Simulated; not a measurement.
# SiC: from ε₂ to the dielectric constant ε∞

Moissanite (SiC), hexagonal, space group P6₃mc (No. 186), a = 3.076 Å and c = 5.048 Å. The program computed the response with PBE, for independent particles, on a mesh of 12 × 12 × 6 k-points, with Gaussian lines of 0.17 eV full width. The field points along the optic axis.

All transitions between bands add to the electrons' share of the dielectric constant, ε∞, each weighted by the inverse of its energy.

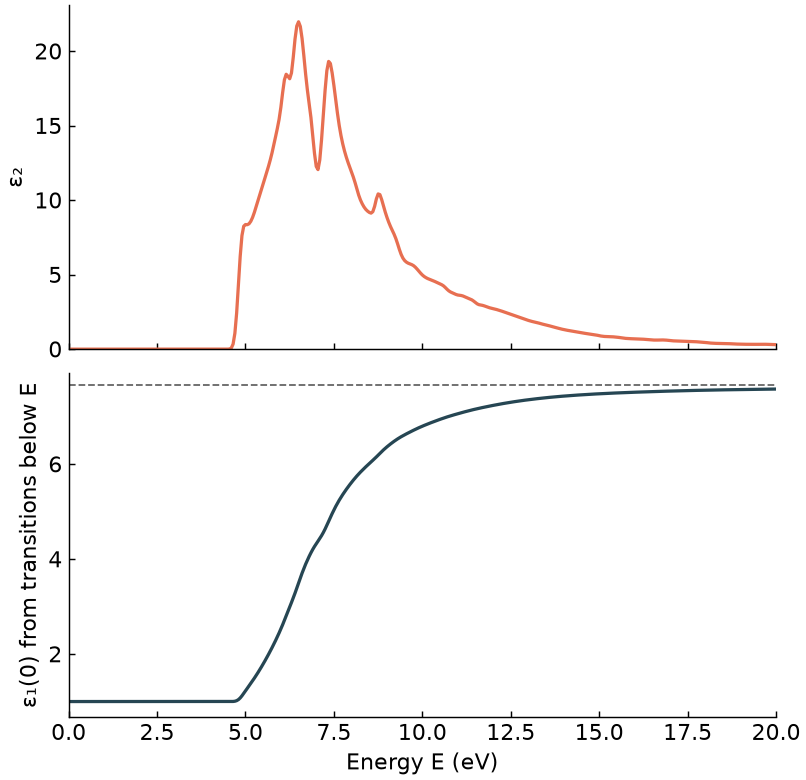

The lower curve adds up the transitions by ε₁(0) = 1 + (2/π) ∫ ε₂(E)/E dE, from zero to the energy on the axis. The dashed line marks where the run's own curve of ε₁ starts, 7.67. Half of what exceeds 1 is reached at 7.0 eV; transitions above 10 eV add 0.87. The integral ends at 7.58, so a small part comes from transitions beyond the plot. Weighted with E instead of 1/E, the same integral counts electrons: up to 20 eV it comes to 6.1 electrons for each SiC.

Without local fields ε∞ as a rule comes out larger than with them. Excitons are missing, so measured absorption is stronger near its onset. Since PBE tends to underestimate gaps, a measured ε∞ is probably lower. SiC occurs in many stackings of the same layers; this is one of them.

Run time: 21 s on 4 threads of Arm Neoverse V1, shared host (SCF and optical response, PBE, SiC, 4 atoms, k-mesh 8×8×5, cutoff 420 eV, dense mesh 12×12×6).
